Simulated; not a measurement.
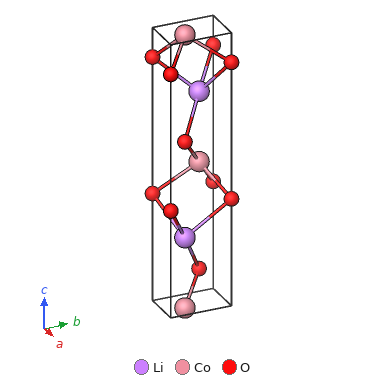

System: LiCoO₂, space group P6_3mc (No. 186). The picture shows the cell.

The given structure:
```xyz
8
Lattice="2.7969 0.0000 0.0000 -1.3984 2.4222 0.0000 0.0000 0.0000 9.4634" Properties=species:S:1:pos:R:3 pbc="T T T"
Li    0.0000    1.6148    7.1739
Li    1.3984    0.8074    2.4422
Co    0.0000    1.6148    4.7364
Co    1.3984    0.8074    0.0047
O     0.0000    0.0000    3.7070
O     0.0000    0.0000    8.4388
O     0.0000    1.6148    1.0282
O     1.3984    0.8074    5.7599
```

How it was computed, with an electronic-structure code: Born effective charges by linear response at the zone centre, in units of the proton charge, Cartesian axes of the given cell; DFT, r2SCAN, plane waves, PAW. Level: r2SCAN, no spin polarisation.

periodic directions 3; potentials PAW; wave cutoff 500 eV; k mesh 9×9×2.

Describe the result: the mean Born effective charge of each atom. The cases: Li 1; Li 2; Co 1; Co 2; O 1; O 2; O 3; O 4.

Co 1 and Co 2 share the largest size, 2.29 e, and the charges add up to 0.00 e. Co 1 and Co 2 are equally anisotropic; for Co 1: its diagonal components run from 1.02 to 2.93 e. The Born charge xx, in e, is 1.065 for Li 1, 1.065 for Li 2, 2.927 for Co 1, 2.927 for Co 2, −2.087 for O 1, −2.087 for O 2, −1.905 for O 3 and −1.905 for O 4. The Born charge zz, in e, is 1.704 for Li 1, 1.704 for Li 2, 1.021 for Co 1, 1.021 for Co 2, −1.395 for O 1, −1.395 for O 2, −1.331 for O 3 and −1.331 for O 4.

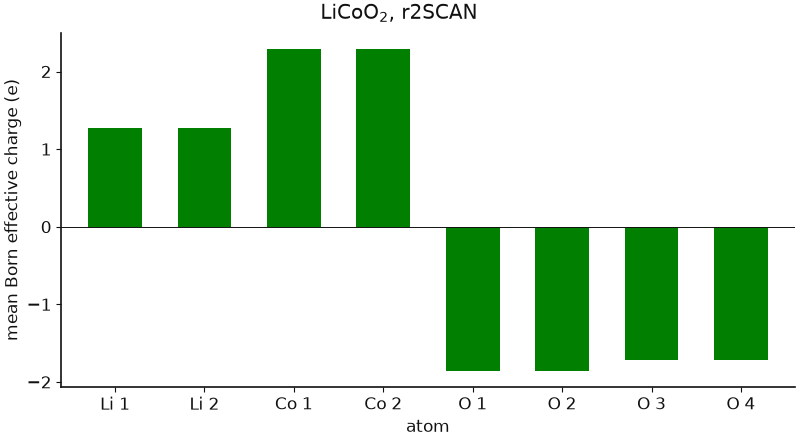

Keep in mind: run without spin, though Co often carries a moment.

Run time: the run behind this (8 atoms in its input) needed 2.8 min (wall time) on 4 threads of AMD EPYC (Zen 3), with a peak memory of 1.4 GiB. The command was `dft run input.yaml --threads 4 --pin off --max-ram 5529MiB --backend cpu --events-out ev --progress --plain --runs-dir out`. The host was shared, so the time is rough. The program was a development build.
